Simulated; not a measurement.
## Li₄Fe₅SbO₁₂: field-gradient calculation (part 1 of 2)

System: Li₄Fe₅SbO₁₂ (C2/m, 22 atoms in the cell).
Method: DFT, PBE, plane-wave PAW, default files, scalar-relativistic, spin-polarised.

The structure derives from a Materials Project entry. It belongs to a series of runs on one base structure; here: denser k-mesh and wider smearing, since the run found no gap. Figures and captions count atoms from 1; the log counts them from 0 in places.

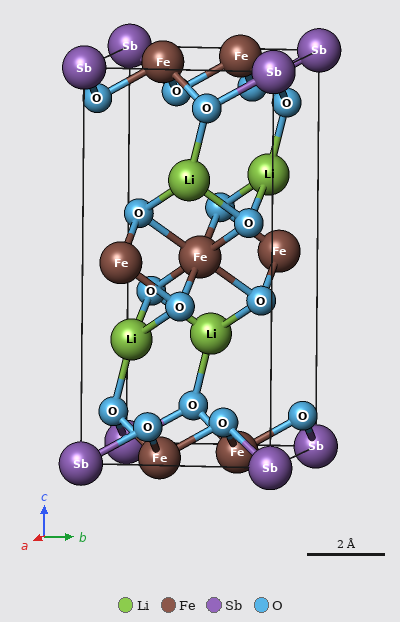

**Figure 1.** The structure (ball-and-stick view of the cell of the calculation, seen slightly off an axis). An atom can appear more than once, as a periodic image.

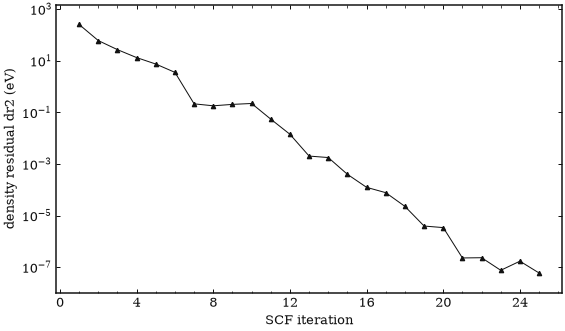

**Figure 2.** Convergence of the self-consistent field: density residual dr2 against the SCF iteration. The residual comes down, with one marked jump up, by a factor of about 2.5, at step 24.

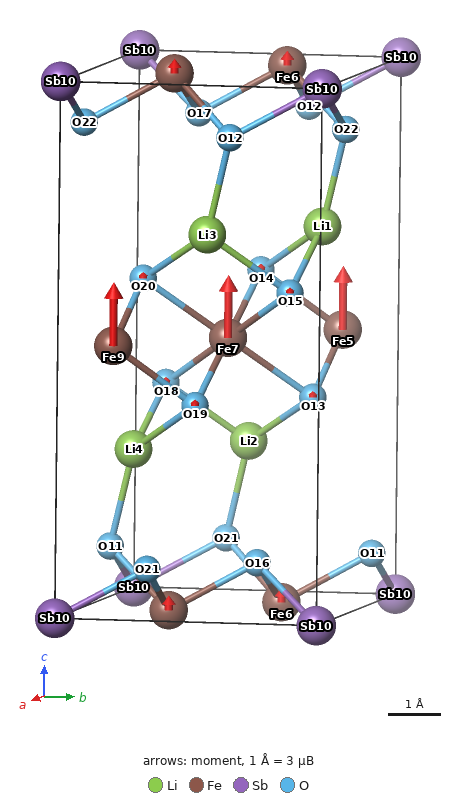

**Figure 3.** Magnetic moments of the sites as red arrows (ball-and-stick view of the cell of the calculation, seen at an oblique angle; atoms are numbered from 1 in the order of the input); small moments hardly show. The run is collinear, so the axis drawn is arbitrary. Site moments: Fe5, Fe9 (3.72 μB); Fe7 (3.66 μB); Fe6, Fe8 (0.86 μB); O13, O14, O19, O20 (0.36 μB); O15, O18 (0.32 μB). They are counted near the atoms and needn't add up to the moment of the cell.

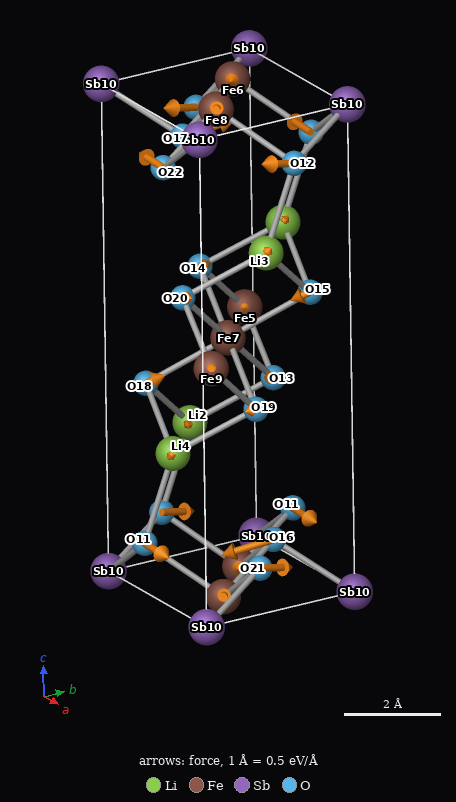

**Figure 4.** Forces on the atoms as orange arrows (ball-and-stick view of the cell of the calculation, seen slightly off an axis; atoms are numbered from 1 in the order of the input). The largest act on O16, O17 (0.59 eV/Å); O11, O12, O21, O22 (0.51 eV/Å); O15, O18 (0.23 eV/Å). The geometry is not a stationary point of this energy.

These pictures come from the run below.

Input:
```yaml
crystal:
  lattice:
    - [2.593709, -4.506165, 0.0]
    - [2.593709, 4.506165, 0.0]
    - [-0.772995, 0.0, 10.390616]
  atoms:
    - { symbol: Li, position: [0.526523, 0.864491, 0.713901] }
    - { symbol: Li, position: [0.135509, 0.473477, 0.286099] }
    - { symbol: Li, position: [0.864491, 0.526523, 0.713901] }
    - { symbol: Li, position: [0.473477, 0.135509, 0.286099] }
    - { symbol: Fe, position: [0.163164, 0.836836, 0.5], spin: 5.0 }
    - { symbol: Fe, position: [0.334577, 0.665423, 0.0], spin: 5.0 }
    - { symbol: Fe, position: [0.5, 0.5, 0.5], spin: 5.0 }
    - { symbol: Fe, position: [0.665423, 0.334577, 0.0], spin: 5.0 }
    - { symbol: Fe, position: [0.836836, 0.163164, 0.5], spin: 5.0 }
    - { symbol: Sb, position: [0.0, 0.0, 0.0] }
    - { symbol: O, position: [0.354844, 0.014779, 0.096845] }
    - { symbol: O, position: [0.985221, 0.645156, 0.903155] }
    - { symbol: O, position: [0.47271, 0.818416, 0.391807] }
    - { symbol: O, position: [0.181584, 0.52729, 0.608193] }
    - { symbol: O, position: [0.836524, 0.836524, 0.607682] }
    - { symbol: O, position: [0.672511, 0.672511, 0.093407] }
    - { symbol: O, position: [0.327489, 0.327489, 0.906593] }
    - { symbol: O, position: [0.163476, 0.163476, 0.392318] }
    - { symbol: O, position: [0.818416, 0.47271, 0.391807] }
    - { symbol: O, position: [0.52729, 0.181584, 0.608193] }
    - { symbol: O, position: [0.014779, 0.354844, 0.096845] }
    - { symbol: O, position: [0.645156, 0.985221, 0.903155] }
magnetization:
  spin_polarized: true
kpoints:
  mp_grid: { grid: [8, 8, 4] }
scf:
  occupations: { method: fermi_dirac, width: 0.05 }
hamiltonian:
  xc: pbe
  pseudopotentials: { kind: paw }
output:
  forces: true
  stress: true
  populations: true
  efg:
    quadrupole_moments_barn: { Li: -0.0401, Fe: 0.16, Sb: -0.543, O: -0.02558 }
    contact_densities: true
```

Launched with:
```bash
dft run input.yaml --threads 2 --pin off --max-ram 5120MiB --backend cpu --events-out ev --progress --plain --runs-dir out
```

Log:
```
Warning: where an SCF of this run starts from atoms to list the orders of its open shells, Fe (sites 4, 5, 6, 7, 8, from 0) starts with 4.00 μB on its 3d shell, in the place of the 5.00 μB that the deck gives it: its open shells can hold no more by Hund's first rule. To start from spheres of the given moment, type scf.initial_density.shell_occupations: []
Sb: output.efg is read without spin–orbit coupling, which moves field gradients at and beside such atoms by some per cent and up to a factor of two; PAW files take it under magnetization.noncollinear and magnetization.spin_orbit
Engine: dft, aarch64-unknown-linux-gnu
Pseudopotentials: kind: paw
Pseudopotential: Li, paw, valence charge 3, recommended cutoff 420 eV (normal), Li.paw
Pseudopotential: Fe, paw, valence charge 16, recommended cutoff 420 eV (normal), Fe.paw
Pseudopotential: Sb, paw, valence charge 15, recommended cutoff 420 eV (normal), Sb.paw
Pseudopotential: O, paw, valence charge 6, recommended cutoff 420 eV (normal), O.paw
Functional definition: PBE
  parameter kappa = 0.804
  parameter beta = 0.06672455060314922
  exchange = pbe_x(kappa = kappa, mu = beta*pi^2/3)
  correlation = pbe_c(beta = beta)
Crystal: 22 atoms, lattice volume = 242.884 Å³
Basis set: ecut = 420 eV, 4737 PW (Γ), exchange–correlation on 72×72×144 points (8 copies of the dense FFT grid, shifted against one another)
Bands: 124, of which v1, the nominal top of the filled ones, is band 90 counted from 1 (89 counted from 0)
Symmetry: 4 space group operations
Space group: C2/m (ITA 12), of the structure as read, at distance tolerance 6.2e-5 Å
Magnetic group: BNS 12.58 (UNI 65), of the structure as read, at distance tolerance 6.2e-5 Å
k-points: 78 of 256
Non-local potential: Li, projectors of the file, l = 0: 3, l = 1: 2, l = 2: 1
Non-local potential: Fe, projectors of the file, l = 0: 3, l = 1: 2, l = 2: 3, l = 3: 1
Non-local potential: Sb, projectors of the file, l = 0: 2, l = 1: 2, l = 2: 2, l = 3: 2
Non-local potential: O, projectors of the file, l = 0: 2, l = 1: 2, l = 2: 1
PAW form: soft (Blöchl's): semilocal exchange-correlation on the pseudo side does not see the compensation charge
PAW one-centre angular grid: Li, 110 points (default); XC on 64 Gauss nodes
PAW one-centre angular grid: Fe, 590 points (default); XC on 64 Gauss nodes
PAW one-centre angular grid: Sb, 590 points (default); XC on 64 Gauss nodes
PAW one-centre angular grid: O, 110 points (default); XC on 64 Gauss nodes
Initial density: superposition of atomic densities (chi_scale 0.1, normalization cell, long waves kept (reshape's long-wave potential 0.94 eV rms))
Starting moments: Σ|m| = 25 μB on 5 of 22 sites
Initial wavefunctions: pseudopotential atomic-orbital guess
Functional: x = pbe(κ = 0.804, μ = 0.2195149727645171), c = pbe(β = 0.06672455060314922)
SCF iter   1: F=—  HF=-36525.012385 eV  |F-HF|=—  |Δ(HF+E_count)|=         —  Δρ=1.24e-1 (↑8.46e-2 ↓1.24e-1)  dr2=2.53e2  dr2_m=3.77e0  M=15.709 μB ∫|m|=16.292 μB  β_m=0.30  ethr=3.10e-3  ⟨swp⟩=5.8  Hψ=72090  notcnv=0  defer=333
Mixer restart at iter 1: flushing history
preconditioner: auto → Kerker (q_TF=auto, 2.593 Å⁻¹)  [metal: Δε(μ)=0.000 eV  Ē_g=14.049 eV  σ=0.050 eV  W_gap=0.00  n_scr=68 (ndim 8)  ℏωp=27.3 eV  f_vac=0.044  D(μ)=17.27/eV (n_scr^D=176)]
spin=Collinear: Kerker preconditioning applied to the charge; magnetization (m = ρ↑ − ρ↓) channel mixes plain (no charge-response kernel on spin).
SCF iter   2: F=—  HF=-36521.147788 eV  |F-HF|=—  |Δ(HF+E_count)|=    3.86e0  Δρ=5.16e-2 (↑5.16e-2 ↓4.97e-2)  dr2=6.02e1  dr2_m=3.61e0  M=16.581 μB ∫|m|=17.291 μB  β_m=0.35  ethr=3.10e-3  ⟨swp⟩=2.9  Hψ=39870  notcnv=0  defer=3252
SCF iter   3: F=—  HF=-36518.590217 eV  |F-HF|=—  |Δ(HF+E_count)|=    2.56e0  Δρ=5.13e-2 (↑4.19e-2 ↓5.13e-2)  dr2=2.68e1  dr2_m=3.79e0  M=14.936 μB ∫|m|=15.620 μB  β_m=0.19  ethr=3.10e-3  ⟨swp⟩=2.5  Hψ=24559  notcnv=0  defer=2867
SCF iter   4: F=—  HF=-36517.327060 eV  |F-HF|=—  |Δ(HF+E_count)|=         —  Δρ=4.07e-2 (↑3.95e-2 ↓4.07e-2)  dr2=1.32e1  dr2_m=2.76e0  M=14.506 μB ∫|m|=15.082 μB  β_m=0.53  ethr=3.10e-3  ⟨swp⟩=2.1  Hψ=25625  notcnv=0  defer=2857
Mixer restart at iter 4: flushing history
SCF iter   5: F=—  HF=-36516.504051 eV  |F-HF|=—  |Δ(HF+E_count)|=   8.23e-1  Δρ=3.03e-2 (↑2.31e-2 ↓3.03e-2)  dr2=7.42e0  dr2_m=1.29e0  M=14.365 μB ∫|m|=14.863 μB  β_m=0.77  ethr=3.10e-3  ⟨swp⟩=2.0  Hψ=24264  notcnv=0  defer=2858
SCF iter   6: F=—  HF=-36516.601954 eV  |F-HF|=—  |Δ(HF+E_count)|=   9.79e-2  Δρ=2.86e-2 (↑2.22e-2 ↓2.86e-2)  dr2=3.53e0  dr2_m=4.63e-1  M=14.581 μB ∫|m|=14.898 μB  β_m=0.66  ethr=3.10e-3  ⟨swp⟩=2.5  Hψ=29868  notcnv=0  defer=2865
SCF iter   7: F=—  HF=-36516.137662 eV  |F-HF|=—  |Δ(HF+E_count)|=   4.64e-1  Δρ=9.72e-3 (↑9.72e-3 ↓9.50e-3)  dr2=2.13e-1  dr2_m=1.62e-1  M=14.526 μB ∫|m|=14.810 μB  β_m=0.83  ethr=1.97e-3  ⟨swp⟩=2.5  Hψ=32727  notcnv=0  defer=2902
SCF iter   8: F=—  HF=-36516.164531 eV  |F-HF|=—  |Δ(HF+E_count)|=         —  Δρ=1.13e-2 (↑7.54e-3 ↓1.13e-2)  dr2=1.79e-1  dr2_m=1.59e-1  M=15.179 μB ∫|m|=15.446 μB  β_m=0.83  ethr=1.19e-4  ⟨swp⟩=2.5  Hψ=35512  notcnv=0  defer=2902
SCF iter   9: F=—  HF=-36516.241259 eV  |F-HF|=—  |Δ(HF+E_count)|=   7.67e-2  Δρ=1.47e-2 (↑1.47e-2 ↓8.45e-3)  dr2=2.03e-1  dr2_m=2.66e-1  M=15.915 μB ∫|m|=16.184 μB  β_m=0.91  ethr=9.99e-5  ⟨swp⟩=2.5  Hψ=37730  notcnv=0  defer=2944
SCF iter  10: F=—  HF=-36516.248841 eV  |F-HF|=—  |Δ(HF+E_count)|=   7.58e-3  Δρ=6.47e-3 (↑4.58e-3 ↓6.47e-3)  dr2=2.20e-1  dr2_m=2.24e-2  M=16.129 μB ∫|m|=16.407 μB  β_m=0.29  ethr=9.99e-5  ⟨swp⟩=2.5  Hψ=37473  notcnv=0  defer=2944
SCF iter  11: F=—  HF=-36516.239060 eV  |F-HF|=—  |Δ(HF+E_count)|=   9.78e-3  Δρ=2.73e-3 (↑2.73e-3 ↓1.91e-3)  dr2=5.44e-2  dr2_m=6.96e-3  M=16.334 μB ∫|m|=16.613 μB  β_m=0.67  ethr=9.99e-5  ⟨swp⟩=2.0  Hψ=34681  notcnv=0  defer=2930
SCF iter  12: F=—  HF=-36516.242556 eV  |F-HF|=—  |Δ(HF+E_count)|=   3.50e-3  Δρ=3.83e-3 (↑3.83e-3 ↓2.96e-3)  dr2=1.41e-2  dr2_m=2.25e-2  M=16.287 μB ∫|m|=16.561 μB  β_m=0.72  ethr=3.04e-5  ⟨swp⟩=2.0  Hψ=30860  notcnv=0  defer=2917
SCF iter  13: F=—  HF=-36516.241096 eV  |F-HF|=—  |Δ(HF+E_count)|=   1.46e-3  Δρ=2.12e-3 (↑2.12e-3 ↓1.71e-3)  dr2=2.02e-3  dr2_m=7.24e-3  M=16.310 μB ∫|m|=16.585 μB  β_m=0.86  ethr=7.90e-6  ⟨swp⟩=2.0  Hψ=27124  notcnv=0  defer=2919
SCF iter  14: F=—  HF=-36516.240977 eV  |F-HF|=—  |Δ(HF+E_count)|=   1.18e-4  Δρ=9.87e-4 (↑7.25e-4 ↓9.87e-4)  dr2=1.77e-3  dr2_m=1.15e-3  M=16.327 μB ∫|m|=16.601 μB  β_m=0.87  ethr=1.13e-6  ⟨swp⟩=2.0  Hψ=34889  notcnv=0  defer=2919
SCF iter  15: F=—  HF=-36516.241137 eV  |F-HF|=—  |Δ(HF+E_count)|=   1.60e-4  Δρ=5.21e-4 (↑5.21e-4 ↓4.08e-4)  dr2=3.96e-4  dr2_m=3.57e-4  M=16.312 μB ∫|m|=16.584 μB  β_m=0.85  ethr=9.88e-7  ⟨swp⟩=2.0  Hψ=34390  notcnv=0  defer=2919
SCF iter  16: F=—  HF=-36516.241126 eV  |F-HF|=—  |Δ(HF+E_count)|=   1.08e-5  Δρ=4.12e-4 (↑3.70e-4 ↓4.12e-4)  dr2=1.24e-4  dr2_m=2.94e-4  M=16.307 μB ∫|m|=16.578 μB  β_m=0.78  ethr=2.21e-7  ⟨swp⟩=2.1  Hψ=32357  notcnv=0  defer=2919
SCF iter  17: F=—  HF=-36516.241114 eV  |F-HF|=—  |Δ(HF+E_count)|=   1.28e-5  Δρ=1.45e-4 (↑8.74e-5 ↓1.45e-4)  dr2=7.71e-5  dr2_m=2.39e-5  M=16.309 μB ∫|m|=16.580 μB  β_m=0.89  ethr=6.95e-8  ⟨swp⟩=2.0  Hψ=28968  notcnv=0  defer=2919
SCF iter  18: F=—  HF=-36516.241063 eV  |F-HF|=—  |Δ(HF+E_count)|=   5.03e-5  Δρ=4.28e-5 (↑3.10e-5 ↓4.28e-5)  dr2=2.27e-5  dr2_m=5.39e-7  M=16.312 μB ∫|m|=16.583 μB  β_m=0.84  ethr=4.31e-8  ⟨swp⟩=1.2  Hψ=19440  notcnv=0  defer=2919
SCF iter  19: F=—  HF=-36516.241062 eV  |F-HF|=—  |Δ(HF+E_count)|=   9.37e-7  Δρ=2.85e-5 (↑1.55e-5 ↓2.85e-5)  dr2=3.93e-6  dr2_m=4.83e-7  M=16.314 μB ∫|m|=16.585 μB  β_m=0.92  ethr=1.27e-8  ⟨swp⟩=1.9  Hψ=23868  notcnv=0  defer=2919
SCF iter  20: F=—  HF=-36516.241063 eV  |F-HF|=—  |Δ(HF+E_count)|=   6.99e-7  Δρ=2.25e-5 (↑1.01e-5 ↓2.25e-5)  dr2=3.42e-6  dr2_m=2.33e-7  M=16.314 μB ∫|m|=16.585 μB  β_m=0.96  ethr=2.20e-9  ⟨swp⟩=1.5  Hψ=20508  notcnv=0  defer=2919
SCF iter  21: F=—  HF=-36516.241063 eV  |F-HF|=—  |Δ(HF+E_count)|=   2.06e-8  Δρ=4.75e-6 (↑4.45e-6 ↓4.75e-6)  dr2=2.28e-7  dr2_m=1.32e-8  M=16.313 μB ∫|m|=16.584 μB  β_m=0.98  ethr=1.91e-9  ⟨swp⟩=1.7  Hψ=22689  notcnv=0  defer=2919
SCF iter  22: F=—  HF=-36516.241063 eV  |F-HF|=—  |Δ(HF+E_count)|=   7.13e-8  Δρ=5.98e-6 (↑5.98e-6 ↓5.60e-6)  dr2=2.33e-7  dr2_m=8.07e-9  M=16.313 μB ∫|m|=16.584 μB  β_m=0.98  ethr=1.28e-10  ⟨swp⟩=2.0  Hψ=33466  notcnv=0  defer=2919
SCF iter  23: F=—  HF=-36516.241063 eV  |F-HF|=—  |Δ(HF+E_count)|=   1.04e-8  Δρ=3.23e-6 (↑3.23e-6 ↓3.06e-6)  dr2=7.58e-8  dr2_m=4.11e-9  M=16.313 μB ∫|m|=16.584 μB  β_m=0.87  ethr=1.28e-10  ⟨swp⟩=2.0  Hψ=33441  notcnv=0  defer=2919
SCF iter  24: F=—  HF=-36516.241063 eV  |F-HF|=—  |Δ(HF+E_count)|=   9.76e-9  Δρ=5.24e-6 (↑2.28e-6 ↓5.24e-6)  dr2=1.71e-7  dr2_m=8.50e-9  M=16.313 μB ∫|m|=16.584 μB  β_m=0.91  ethr=4.24e-11  ⟨swp⟩=2.3  Hψ=25143  notcnv=0  defer=2919
SCF iter  25: F=-36516.241063 eV  HF=-36516.241063 eV  |F-HF|=5.76e-8  |Δ(HF+E_count)|=   4.21e-9  Δρ=3.04e-6 (↑1.22e-6 ↓3.04e-6)  dr2=5.96e-8  dr2_m=2.62e-9  M=16.313 μB ∫|m|=16.584 μB  ethr=4.24e-11  ⟨swp⟩=11.8  Hψ=96669  notcnv=0
SCF 1 converged in 25 iterations: F = -36516.241063 eV  dr2 = 5.96e-8
  greatest PAW one-centre occupation: 1.003 electrons in one spin orbital (limit 2), on the Fe atom at site 8 (counted from 0), in its partial waves of l = 1
WARN: an SCF from ferrimagnetic starting moments (0.00, 0.00, 0.00, 0.00, 5.00, -5.00, -5.00, 5.00, 5.00, 0.00, 0.00, 0.00, 0.00, 0.00, 0.00, 0.00, 0.00, 0.00, 0.00, 0.00, 0.00, 0.00 Bohr magnetons, atom by atom) was not made, by what the run has read of turns of its moments that order reads lower: the deck asks for what bars it, or types moments that do (magnetization.spin_polarized, in the input reference, names some of the keys), or the run goes by scf.lower_state_search: light, the default, which as a rule tries one only behind a close that has lost an order of both signs, or on which an open d or half-filled 4f shell of a PAW file has lost a moment that was set nearer to Hund's than to what is left; or, under a Hubbard U, one that names an f shell that the input leaves bare beside given moments, or a larger moment for a shell of low spin that is given one. standard, with a start from the atoms, tries one behind each close (in a relaxation, ahead of its steps or at their end). To set out from that order, type those moments (crystal.atoms[].spin; where shells were raised to Hund's moment, beside crystal.symmetry.detect: false) under scf.lower_state_search: light. The bands of the close that named these starting moments, or of the one ahead of a search that led to it (under cold or Methfessel-Paxton smearing those of the Gaussian ahead of it) read a cost of -550.16 meV for the turn to them, carried on from a small turn (-550.16 by the pairs of d shells alone)
SCF converged after 25 iterations
Magnetization: 16.3129 μB (97.6564 up, 81.3436 down)
Absolute magnetization: 16.5881 μB (∫|ρ↑−ρ↓|, with the PAW one-centre terms)
Spin contamination: 0.0943 ħ² per cell (⟨S²⟩ above its minimum at these occupations)
Per-site moments (μB) at R_I (Å): [(0.00718876815021652, 0.8307034132356201), (0.007188768150216675, 0.8307034132356204), (0.007188768150216536, 0.8307034132356201), (0.007188768150216649, 0.8307034132356204), (3.7242653948209585, 0.8404650743637095), (0.8565153818333122, 0.8084801565543532), (3.6619370605434423, 0.826612086830905), (0.8565153818333123, 0.8084801565543532), (3.724265394820958, 0.8404650743637095), (-0.0003592784883889554, 0.833057073900728), (-0.007942007090936608, 0.8185809480989539), (-0.007942007090936709, 0.818580948098954), (0.36232591177566914, 0.8307034132356204), (0.36232591177566886, 0.8307034132356201), (0.32467607026310624, 0.8266120868309053), (-0.0010833110884146174, 0.8084801565543532), (-0.0010833110884152194, 0.8084801565543533), (0.3246760702631064, 0.826612086830905), (0.36232591177566953, 0.8307034132356204), (0.3623259117756692, 0.8307034132356201), (-0.007942007090936577, 0.8185809480989539), (-0.007942007090936736, 0.818580948098954)]
Free energy (F): -36516.241063 eV
Harris-Foulkes:  -36516.241063 eV  (|F-HF|=5.76e-8)
Internal energy: -36516.168177 eV  (E = F + TS)
E sigma→0 (E₀):  -36516.204620 eV
Entropy (-TS):   -0.072886 eV (-3.313 meV/atom)
Fermi energy:    8.203506 eV
```

Timing: a run of the calculation behind this (22 atoms in its input) took 9.6 min of wall time on 2 threads of Arm Neoverse V2, with a peak memory of 2.9 GiB. The host was shared, so the time is rough. The program was a development build.
